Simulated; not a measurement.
**Geometry relaxation, with input and output: AuC24 (part 1 of 3)**

The run: geometry relaxation of AuC24 (slab, 25 atoms in the cell). Method and program: DFT PBE+D3(BJ), scalar-relativistic, plane waves, PAW, no spin polarisation.

The structure derives from an entry of the Crystallography Open Database. The input holds or restrains some coordinates. Forces given for the steps count only the free coordinates. It belongs to a series of runs on one base structure; here: Au at the far end of a hop. Figures and captions count atoms from 1; the log counts them from 0 in places.

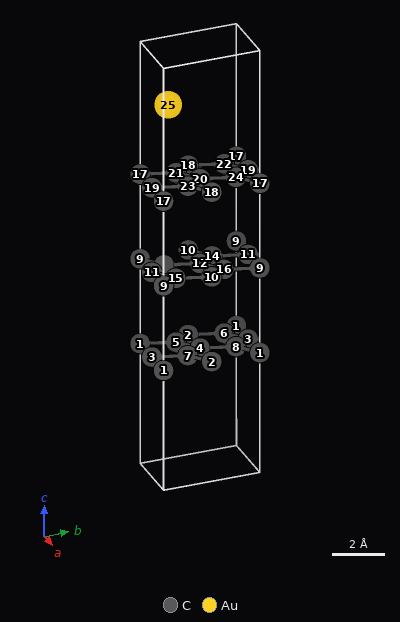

The input geometry (ball-and-stick view of the cell of the calculation, with the vacuum cut short, seen slightly off an axis; atoms are numbered from 1 in the order of the input). An atom can appear more than once, as a periodic image.

## Input file
```yaml
crystal:
  lattice:
    - [4.9299593411, 0.0, 0.0]
    - [-2.4649796706, 4.269470029, 0.0]
    - [0.0, 0.0, 25.7384336285]
  atoms:
    - { symbol: C, position: [0.0, 0.0, 0.330245436] }
    - { symbol: C, position: [0.0, 0.5, 0.330245436] }
    - { symbol: C, position: [0.5, 0.0, 0.330245436] }
    - { symbol: C, position: [0.5, 0.5, 0.330245436] }
    - { symbol: C, position: [0.1666666667, 0.3333333333, 0.3302454268] }
    - { symbol: C, position: [0.1666666667, 0.8333333333, 0.3302454268] }
    - { symbol: C, position: [0.6666666667, 0.3333333333, 0.3302454268] }
    - { symbol: C, position: [0.6666666667, 0.8333333333, 0.3302454268] }
    - { symbol: C, position: [0.0, 0.0, 0.4611476015] }
    - { symbol: C, position: [0.0, 0.5, 0.4611476015] }
    - { symbol: C, position: [0.5, 0.0, 0.4611476015] }
    - { symbol: C, position: [0.5, 0.5, 0.4611476015] }
    - { symbol: C, position: [0.3333333333, 0.1666666667, 0.4611475922] }
    - { symbol: C, position: [0.3333333333, 0.6666666667, 0.4611475922] }
    - { symbol: C, position: [0.8333333333, 0.1666666667, 0.4611475922] }
    - { symbol: C, position: [0.8333333333, 0.6666666667, 0.4611475922] }
    - { symbol: C, position: [0.0, 0.0, 0.5920497669] }
    - { symbol: C, position: [0.0, 0.5, 0.5920497669] }
    - { symbol: C, position: [0.5, 0.0, 0.5920497669] }
    - { symbol: C, position: [0.5, 0.5, 0.5920497669] }
    - { symbol: C, position: [0.1666666667, 0.3333333333, 0.5920497576] }
    - { symbol: C, position: [0.1666666667, 0.8333333333, 0.5920497576] }
    - { symbol: C, position: [0.6666666667, 0.3333333333, 0.5920497576] }
    - { symbol: C, position: [0.6666666667, 0.8333333333, 0.5920497576] }
    - { symbol: Au, position: [0.391949552, 0.1962023769, 0.7101901207] }
basis:
  ecutwfc: 420
kpoints:
  mp_grid: { grid: [6, 6, 1] }
hamiltonian:
  xc: pbe
  dispersion: d3bj
scf:
  occupations: { method: gaussian, width: 0.1 }
output:
  forces: true
  eigenvalues: true
  write_density: true
  write_potential: true
  elf: true
  volumetric_format: npy
relax:
  adjacent_minimum: "off"
  f_tol: 0.02
  max_steps: 70
  constraints: [{ sites: [0, 1, 2, 3, 4, 5, 6, 7] }]
efield:
  axis: 3
  dipole_correction: true
  ramp_width: 0.04
```

Run as:
```bash
dft run input.yaml --threads 4 --pin off --max-ram 10240MiB --backend cpu --events-out ev --progress --plain --runs-dir out
```

## Log
```
Engine: dft, aarch64-unknown-linux-gnu
Pseudopotentials: kind: paw
Pseudopotential: C, paw, valence charge 4, recommended cutoff 420 eV (normal), C.paw
Pseudopotential: Au, paw, valence charge 19, recommended cutoff 420 eV (normal), Au.paw
Functional definition: PBE
  parameter kappa = 0.804
  parameter beta = 0.06672455060314922
  exchange = pbe_x(kappa = kappa, mu = beta*pi^2/3)
  correlation = pbe_c(beta = beta)
Crystal: 25 atoms, lattice volume = 541.751 Å³
Basis set: ecut = 420 eV, 10581 PW (Γ), exchange–correlation on 72×72×360 points (8 copies of the dense FFT grid, shifted against one another)
Bands: 83, of which v1, the nominal top of the filled ones, is band 58 counted from 1 (57 counted from 0)
Symmetry: 1 space group operations
Space group: P1 (ITA 1), of the structure as read, at distance tolerance 8.2e-5 Å
k-points: 20 of 36 (time reversal used)
Non-local potential: C, projectors of the file, l = 0: 2, l = 1: 2, l = 2: 1
Non-local potential: Au, projectors of the file, l = 0: 3, l = 1: 2, l = 2: 2, l = 3: 1
PAW form: soft (Blöchl's): semilocal exchange-correlation on the pseudo side does not see the compensation charge
PAW one-centre angular grid: C, 110 points (default); XC on 64 Gauss nodes
PAW one-centre angular grid: Au, 590 points (default); XC on 64 Gauss nodes
Initial density: superposition of atomic densities (neutral atoms: chi_scale 0, normalization atom), corrected by the library's trained network
Initial wavefunctions: pseudopotential atomic-orbital guess
Functional: x = pbe(κ = 0.804, μ = 0.2195149727645171), c = pbe(β = 0.06672455060314922)
SCF iter   1: F=—  HF=-19172.310016 eV  |F-HF|=—  |Δ(HF+E_count)|=         —  Δρ=2.60e-3  dr2=1.02e-1  ethr=1.77e-3  p=-0.089 e·Å  D=-2.97e-2 V/Å  ΔV_dip=0.76 eV  dr2_dipole=4.92e-2  V_vac-E_F(+/−)=5.31/4.55 eV  ⟨swp⟩=14.1  Hψ=11518  notcnv=0  defer=134
efield: sawtooth ramp at fractional position 0.0002 (placed from the atoms, in the widest stretch of the axis that holds none; the zero of the levels goes with the place), width 0.0400; the density the first Hamiltonian is built on has a dipole p = -0.089 e·Å; the dipole correction subtracts the counter field D = -2.97e-2 V/Å, which shifts the + side's vacuum level by +0.76 eV against the − side's; the planar-averaged density in the ramp window peaks in size at 4.1e-5 e/Å³
preconditioner: auto → LDOS  [insulator: Δε(μ)=0.193 eV  Ē_g=13.887 eV  σ=0.100 eV  W_gap=0.59  n_scr=94 (ndim 8)  ℏωp=16.5 eV  f_vac=0.524  D(μ)=3.40/eV (n_scr^D=8)  ε∞_Penn≈2.4  β→1.0]
SCF iter   2: F=—  HF=-19172.302403 eV  |F-HF|=—  |Δ(HF+E_count)|=   7.61e-3  Δρ=1.72e-3  dr2=4.70e-2  ethr=8.89e-5  p=-0.172 e·Å  D=-5.75e-2 V/Å  ΔV_dip=1.48 eV  dr2_dipole=3.42e-3  V_vac-E_F(+/−)=5.66/4.18 eV  ⟨swp⟩=2.7  Hψ=3115  notcnv=0  defer=301
SCF iter   3: F=—  HF=-19172.296657 eV  |F-HF|=—  |Δ(HF+E_count)|=   5.75e-3  Δρ=6.51e-4  dr2=6.85e-3  ethr=4.09e-5  p=-0.161 e·Å  D=-5.39e-2 V/Å  ΔV_dip=1.39 eV  dr2_dipole=1.15e-3  V_vac-E_F(+/−)=5.67/4.29 eV  ⟨swp⟩=2.0  Hψ=2158  notcnv=0  defer=301
SCF iter   4: F=—  HF=-19172.295055 eV  |F-HF|=—  |Δ(HF+E_count)|=   1.60e-3  Δρ=2.07e-4  dr2=6.13e-4  ethr=5.96e-6  p=-0.168 e·Å  D=-5.63e-2 V/Å  ΔV_dip=1.45 eV  dr2_dipole=2.54e-5  V_vac-E_F(+/−)=5.72/4.27 eV  ⟨swp⟩=2.0  Hψ=2289  notcnv=0  defer=282
SCF iter   5: F=—  HF=-19172.294955 eV  |F-HF|=—  |Δ(HF+E_count)|=   9.98e-5  Δρ=7.80e-5  dr2=5.62e-5  ethr=5.33e-7  p=-0.172 e·Å  D=-5.75e-2 V/Å  ΔV_dip=1.48 eV  dr2_dipole=3.31e-7  V_vac-E_F(+/−)=5.74/4.26 eV  ⟨swp⟩=2.0  Hψ=2377  notcnv=0  defer=280
SCF iter   6: F=—  HF=-19172.294957 eV  |F-HF|=—  |Δ(HF+E_count)|=   2.66e-6  Δρ=2.82e-5  dr2=1.18e-5  ethr=8.70e-9  p=-0.173 e·Å  D=-5.78e-2 V/Å  ΔV_dip=1.49 eV  dr2_dipole=5.58e-8  V_vac-E_F(+/−)=5.75/4.26 eV  ⟨swp⟩=31.2  Hψ=20785  notcnv=0
iter 7 did not close the SCF: its close was put off until two iterations running show no level that it waits for move by more than its bar (scf_convergence_deferred on its scf_iter line)
SCF iter   7: F=-19172.294956 eV  HF=-19172.294960 eV  |F-HF|=3.19e-6  |Δ(HF+E_count)|=   2.08e-6  Δρ=1.72e-5  dr2=3.94e-6  ethr=8.70e-9  p=-0.174 e·Å  D=-5.80e-2 V/Å  ΔV_dip=1.49 eV  dr2_dipole=2.75e-7  V_vac-E_F(+/−)=5.76/4.26 eV  ⟨swp⟩=18.8  Hψ=14567  notcnv=0
iter 8 did not close the SCF: its close was put off until two iterations running show no level that it waits for move by more than its bar (scf_convergence_deferred on its scf_iter line)
SCF iter   8: F=-19172.294959 eV  HF=-19172.294959 eV  |F-HF|=4.08e-7  |Δ(HF+E_count)|=   8.18e-7  Δρ=4.04e-6  dr2=2.22e-7  ethr=3.43e-9  p=-0.174 e·Å  D=-5.81e-2 V/Å  ΔV_dip=1.49 eV  dr2_dipole=2.31e-8  V_vac-E_F(+/−)=5.76/4.26 eV  ⟨swp⟩=15.9  Hψ=13793  notcnv=0
SCF iter   9: F=-19172.294959 eV  HF=-19172.294959 eV  |F-HF|=8.51e-8  |Δ(HF+E_count)|=   4.83e-7  Δρ=1.64e-6  dr2=3.07e-8  ethr=1.93e-10  p=-0.174 e·Å  D=-5.81e-2 V/Å  ΔV_dip=1.49 eV  dr2_dipole=2.26e-9  V_vac-E_F(+/−)=5.76/4.26 eV  ⟨swp⟩=12.5  Hψ=12068  notcnv=0
SCF 1 converged in 9 iterations: F = -19172.294959 eV  dr2 = 3.07e-8
  greatest PAW one-centre occupation: 1.000 electrons in one spin orbital (limit 2), on the Au atom at site 24 (counted from 0), in its partial waves of l = 0
relax step   1: F+E_penalty+E_count = -19172.29495929 eV  Δ(F+E_penalty+E_count) = +0.000e0 eV  max|allowed force component| = 9.761e-2 eV/Å  Δτ_max = 0.0000 Å  (9 SCF iters, dr2 threshold 1.00e-5 eV, accepted)
Initial density: handed on by an earlier stage of this run
Initial wavefunctions: those handed on with the density
iter 1 solved again at ethr=3.53e-5 eV; its pass at ethr=3.10e-3 eV (dr2=4.06e-2 eV) is discarded
SCF iter   1: F=—  HF=-19172.308337 eV  |F-HF|=—  |Δ(HF+E_count)|=         —  Δρ=3.16e-3  dr2=4.29e-2  ethr=3.53e-5  p=-0.174 e·Å  D=-5.81e-2 V/Å  ΔV_dip=1.49 eV  dr2_dipole=4.21e-5  V_vac-E_F(+/−)=5.76/4.26 eV  ⟨swp⟩=2.0  Hψ=4444  notcnv=0  defer=356
efield: sawtooth ramp at fractional position 0.0002 (handed on by an earlier solve), width 0.0400; the density the first Hamiltonian is built on has a dipole p = -0.174 e·Å; the dipole correction subtracts the counter field D = -5.81e-2 V/Å, which shifts the + side's vacuum level by +1.49 eV against the − side's; the planar-averaged density in the ramp window peaks in size at 3.2e-6 e/Å³
preconditioner: auto → LDOS  [metal: Δε(μ)=0.019 eV  Ē_g=13.887 eV  σ=0.100 eV  W_gap=0.11  n_scr=94 (ndim 8)  ℏωp=16.5 eV  f_vac=0.523  D(μ)=3.05/eV (n_scr^D=8)  β→1.0]
SCF iter   2: F=—  HF=-19172.309381 eV  |F-HF|=—  |Δ(HF+E_count)|=   1.04e-3  Δρ=1.71e-3  dr2=5.23e-2  ethr=3.53e-5  p=-0.174 e·Å  D=-5.80e-2 V/Å  ΔV_dip=1.49 eV  dr2_dipole=1.43e-3  V_vac-E_F(+/−)=5.75/4.26 eV  ⟨swp⟩=2.7  Hψ=2479  notcnv=0  defer=356
SCF iter   3: F=—  HF=-19172.295830 eV  |F-HF|=—  |Δ(HF+E_count)|=   1.36e-2  Δρ=2.56e-4  dr2=2.07e-4  ethr=3.53e-5  p=-0.173 e·Å  D=-5.79e-2 V/Å  ΔV_dip=1.49 eV  dr2_dipole=3.29e-6  V_vac-E_F(+/−)=5.76/4.27 eV  ⟨swp⟩=2.0  Hψ=2031  notcnv=0  defer=356
SCF iter   4: F=—  HF=-19172.295637 eV  |F-HF|=—  |Δ(HF+E_count)|=   1.94e-4  Δρ=8.56e-5  dr2=6.12e-5  ethr=1.80e-7  p=-0.173 e·Å  D=-5.79e-2 V/Å  ΔV_dip=1.49 eV  dr2_dipole=9.77e-6  V_vac-E_F(+/−)=5.76/4.26 eV  ⟨swp⟩=2.5  Hψ=2690  notcnv=0  defer=356
SCF iter   5: F=—  HF=-19172.295627 eV  |F-HF|=—  |Δ(HF+E_count)|=   9.74e-6  Δρ=1.83e-5  dr2=2.20e-6  ethr=5.32e-8  p=-0.173 e·Å  D=-5.79e-2 V/Å  ΔV_dip=1.49 eV  dr2_dipole=6.61e-7  V_vac-E_F(+/−)=5.76/4.27 eV  ⟨swp⟩=2.0  Hψ=2433  notcnv=0  defer=356
SCF iter   6: F=—  HF=-19172.295628 eV  |F-HF|=—  |Δ(HF+E_count)|=   1.56e-6  Δρ=1.03e-5  dr2=6.82e-7  ethr=5.18e-10  p=-0.173 e·Å  D=-5.79e-2 V/Å  ΔV_dip=1.49 eV  dr2_dipole=6.16e-8  V_vac-E_F(+/−)=5.76/4.27 eV  ⟨swp⟩=21.8  Hψ=16054  notcnv=0
SCF iter   7: F=-19172.295628 eV  HF=-19172.295628 eV  |F-HF|=6.33e-8  |Δ(HF+E_count)|=   9.07e-8  Δρ=1.29e-6  dr2=3.00e-8  ethr=5.18e-10  p=-0.173 e·Å  D=-5.79e-2 V/Å  ΔV_dip=1.49 eV  dr2_dipole=7.21e-9  V_vac-E_F(+/−)=5.76/4.27 eV  ⟨swp⟩=13.6  Hψ=11904  notcnv=0
SCF 2 converged in 7 iterations: F = -19172.295628 eV  dr2 = 3.00e-8
relax step   2: F+E_penalty+E_count = -19172.29562835 eV  Δ(F+E_penalty+E_count) = -6.691e-4 eV  max|allowed force component| = 3.795e-2 eV/Å  Δτ_max = 0.0251 Å  (7 SCF iters, dr2 threshold 5.96e-7 eV, accepted)
[... from here on the SCF iterations and repeated set-up lines of each step are left out, up to the last step ...]
SCF 3 converged in 8 iterations: F = -19172.296072 eV  dr2 = 7.14e-10
relax step   3: F+E_penalty+E_count = -19172.29607155 eV  Δ(F+E_penalty+E_count) = -4.432e-4 eV  max|allowed force component| = 2.686e-2 eV/Å  Δτ_max = 0.0159 Å  (8 SCF iters, accepted)
SCF 4 converged in 5 iterations: F = -19172.296365 eV  dr2 = 6.49e-8
relax step   4: F+E_penalty+E_count = -19172.29636456 eV  Δ(F+E_penalty+E_count) = -2.930e-4 eV  max|allowed force component| = 1.285e-2 eV/Å  Δτ_max = 0.0200 Å  (5 SCF iters, accepted)
SCF 5 converged in 6 iterations: F = -19172.296981 eV  dr2 = 8.54e-8
relax step   5: F+E_penalty+E_count = -19172.29698088 eV  Δ(F+E_penalty+E_count) = -6.163e-4 eV  max|allowed force component| = 1.704e-2 eV/Å  Δτ_max = 0.0627 Å  (6 SCF iters, accepted)
SCF 6 converged in 7 iterations: F = -19172.299547 eV  dr2 = 5.32e-8
relax step   6: F+E_penalty+E_count = -19172.29954718 eV  Δ(F+E_penalty+E_count) = -2.566e-3 eV  max|allowed force component| = 7.274e-2 eV/Å  Δτ_max = 0.1943 Å  (7 SCF iters, accepted)
SCF 7 converged in 5 iterations: F = -19172.303732 eV  dr2 = 1.73e-6
relax step   7: F+E_penalty+E_count = -19172.30373248 eV  Δ(F+E_penalty+E_count) = -4.185e-3 eV  max|allowed force component| = 1.228e-1 eV/Å  Δτ_max = 0.1951 Å  (5 SCF iters, dr2 threshold 5.29e-6 eV, accepted)
SCF 8 converged in 5 iterations: F = -19172.308618 eV  dr2 = 3.30e-6
relax step   8: F+E_penalty+E_count = -19172.30861775 eV  Δ(F+E_penalty+E_count) = -4.885e-3 eV  max|allowed force component| = 1.635e-1 eV/Å  Δτ_max = 0.1950 Å  (5 SCF iters, dr2 threshold 1.51e-5 eV, accepted)
SCF 9 converged in 5 iterations: F = -19172.314547 eV  dr2 = 4.81e-6
relax step   9: F+E_penalty+E_count = -19172.31454719 eV  Δ(F+E_penalty+E_count) = -5.929e-3 eV  max|allowed force component| = 9.939e-2 eV/Å  Δτ_max = 0.1971 Å  (5 SCF iters, dr2 threshold 2.67e-5 eV, accepted)
SCF 10 converged in 8 iterations: F = -19172.316866 eV  dr2 = 8.99e-9
relax step  10: F+E_penalty+E_count = -19172.31686602 eV  Δ(F+E_penalty+E_count) = -2.319e-3 eV  max|allowed force component| = 6.048e-2 eV/Å  Δτ_max = 0.1916 Å  (8 SCF iters, dr2 threshold 3.65e-6 eV, accepted)
SCF 11 converged in 6 iterations: F = -19172.316579 eV  dr2 = 1.24e-6
relax step  11: F+E_penalty+E_count = -19172.31657919 eV  Δ(F+E_penalty+E_count) = +2.868e-4 eV  max|allowed force component| = 8.675e-2 eV/Å  Δτ_max = 0.0337 Å  (6 SCF iters, dr2 threshold 1.35e-6 eV, rejected (line search))
SCF 12 converged in 7 iterations: F = -19172.317202 eV  dr2 = 1.20e-8
relax step  12: F+E_penalty+E_count = -19172.31720214 eV  Δ(F+E_penalty+E_count) = -3.361e-4 eV  max|allowed force component| = 9.395e-3 eV/Å  Δτ_max = 0.0163 Å  (7 SCF iters, accepted)
SCF iter   1: F=—  HF=-19172.328911 eV  |F-HF|=—  |Δ(HF+E_count)|=         —  Δρ=3.41e-3  dr2=3.80e-2  ethr=3.05e-4  p=-0.162 e·Å  D=-5.40e-2 V/Å  ΔV_dip=1.39 eV  dr2_dipole=7.83e-4  V_vac-E_F(+/−)=5.65/4.26 eV  ⟨swp⟩=3.0  Hψ=3366  notcnv=0  defer=350
efield: sawtooth ramp at fractional position 0.0002 (handed on by an earlier solve), width 0.0400; the density the first Hamiltonian is built on has a dipole p = -0.162 e·Å; the dipole correction subtracts the counter field D = -5.40e-2 V/Å, which shifts the + side's vacuum level by +1.39 eV against the − side's; the planar-averaged density in the ramp window peaks in size at 3.1e-6 e/Å³
preconditioner: auto → LDOS  [metal: Δε(μ)=0.027 eV  Ē_g=13.916 eV  σ=0.100 eV  W_gap=0.15  n_scr=94 (ndim 8)  ℏωp=16.5 eV  f_vac=0.528  D(μ)=3.41/eV (n_scr^D=8)  β→1.0]
SCF iter   2: F=—  HF=-19172.324471 eV  |F-HF|=—  |Δ(HF+E_count)|=   4.44e-3  Δρ=1.40e-3  dr2=2.66e-2  ethr=3.30e-5  p=-0.162 e·Å  D=-5.41e-2 V/Å  ΔV_dip=1.39 eV  dr2_dipole=2.95e-3  V_vac-E_F(+/−)=5.66/4.26 eV  ⟨swp⟩=2.0  Hψ=2906  notcnv=0  defer=350
SCF iter   3: F=—  HF=-19172.317597 eV  |F-HF|=—  |Δ(HF+E_count)|=   6.87e-3  Δρ=2.41e-4  dr2=2.70e-4  ethr=2.32e-5  p=-0.162 e·Å  D=-5.40e-2 V/Å  ΔV_dip=1.39 eV  dr2_dipole=3.62e-12  V_vac-E_F(+/−)=5.65/4.27 eV  ⟨swp⟩=2.0  Hψ=2025  notcnv=0  defer=350
SCF iter   4: F=—  HF=-19172.317580 eV  |F-HF|=—  |Δ(HF+E_count)|=   1.71e-5  Δρ=9.03e-5  dr2=6.79e-5  ethr=2.35e-7  p=-0.162 e·Å  D=-5.41e-2 V/Å  ΔV_dip=1.39 eV  dr2_dipole=1.25e-5  V_vac-E_F(+/−)=5.65/4.26 eV  ⟨swp⟩=2.6  Hψ=2463  notcnv=0  defer=350
SCF iter   5: F=—  HF=-19172.317344 eV  |F-HF|=—  |Δ(HF+E_count)|=   2.36e-4  Δρ=1.75e-5  dr2=1.97e-6  ethr=5.91e-8  p=-0.162 e·Å  D=-5.41e-2 V/Å  ΔV_dip=1.39 eV  dr2_dipole=7.61e-7  V_vac-E_F(+/−)=5.65/4.26 eV  ⟨swp⟩=2.0  Hψ=2437  notcnv=0  defer=350
SCF iter   6: F=—  HF=-19172.317345 eV  |F-HF|=—  |Δ(HF+E_count)|=   5.07e-7  Δρ=9.54e-6  dr2=6.13e-7  ethr=1.72e-9  p=-0.162 e·Å  D=-5.40e-2 V/Å  ΔV_dip=1.39 eV  dr2_dipole=9.74e-8  V_vac-E_F(+/−)=5.65/4.26 eV  ⟨swp⟩=2.3  Hψ=2380  notcnv=0  defer=350
iter 7 did not close the SCF: its close was put off until two iterations running show no level that it waits for move by more than its bar (scf_convergence_deferred on its scf_iter line)
SCF iter   7: F=-19172.317345 eV  HF=-19172.317345 eV  |F-HF|=5.81e-8  |Δ(HF+E_count)|=   2.87e-9  Δρ=1.68e-6  dr2=4.00e-8  ethr=8.70e-11  p=-0.162 e·Å  D=-5.40e-2 V/Å  ΔV_dip=1.39 eV  dr2_dipole=1.61e-8  V_vac-E_F(+/−)=5.65/4.26 eV  ⟨swp⟩=18.6  Hψ=14952  notcnv=0
iter 8 did not close the SCF: its close was put off until two iterations running show no level that it waits for move by more than its bar (scf_convergence_deferred on its scf_iter line)
SCF iter   8: F=-19172.317345 eV  HF=-19172.317345 eV  |F-HF|=2.14e-8  |Δ(HF+E_count)|=   7.94e-8  Δρ=5.56e-7  dr2=3.19e-9  ethr=3.48e-11  p=-0.162 e·Å  D=-5.40e-2 V/Å  ΔV_dip=1.39 eV  dr2_dipole=3.48e-12  V_vac-E_F(+/−)=5.65/4.26 eV  ⟨swp⟩=11.9  Hψ=11385  notcnv=0
SCF iter   9: F=-19172.317345 eV  HF=-19172.317345 eV  |F-HF|=1.86e-9  |Δ(HF+E_count)|=   2.07e-8  Δρ=2.35e-7  dr2=7.75e-10  ethr=2.77e-12  p=-0.162 e·Å  D=-5.40e-2 V/Å  ΔV_dip=1.39 eV  dr2_dipole=2.89e-11  V_vac-E_F(+/−)=5.65/4.26 eV  ⟨swp⟩=9.8  Hψ=10429  notcnv=0
SCF 13 converged in 9 iterations: F = -19172.317345 eV  dr2 = 7.75e-10
relax step  13: F+E_penalty+E_count = -19172.31734493 eV  Δ(F+E_penalty+E_count) = -1.428e-4 eV  max|allowed force component| = 9.077e-3 eV/Å  Δτ_max = 0.0242 Å  (9 SCF iters, accepted)
```

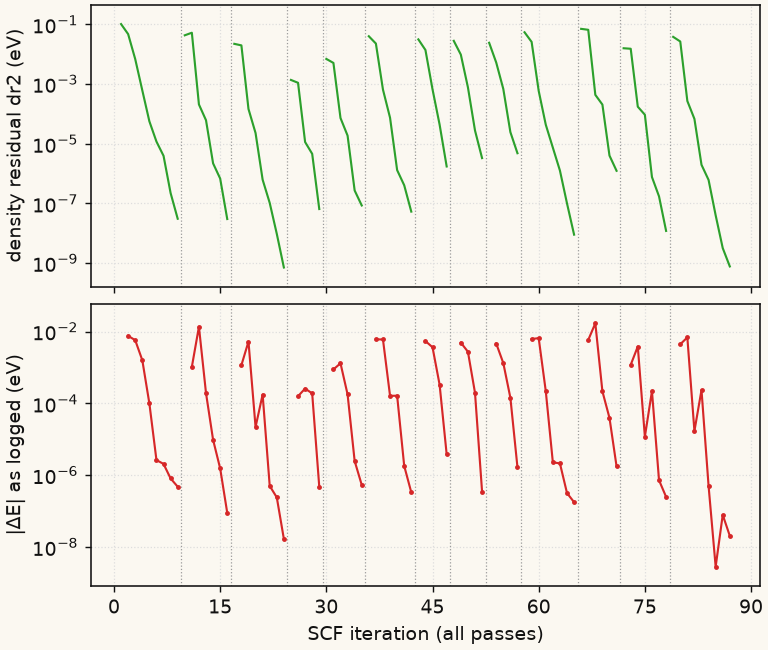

Convergence of the self-consistent field: density residual dr2 and size of the energy change against the SCF iteration. The dotted lines part the SCF passes of the relaxation: geometry steps, rejected trials and re-solves on a re-selected basis. The 13 passes take 5 to 9 iterations each, 87 in all.

The PBE+D3(BJ) relaxation behind this (25 atoms in its input) took 7.4 min on 4 threads of Arm Neoverse V2, with a peak memory of 1.8 GiB. The host was shared, so the time is rough. The program was a development build.
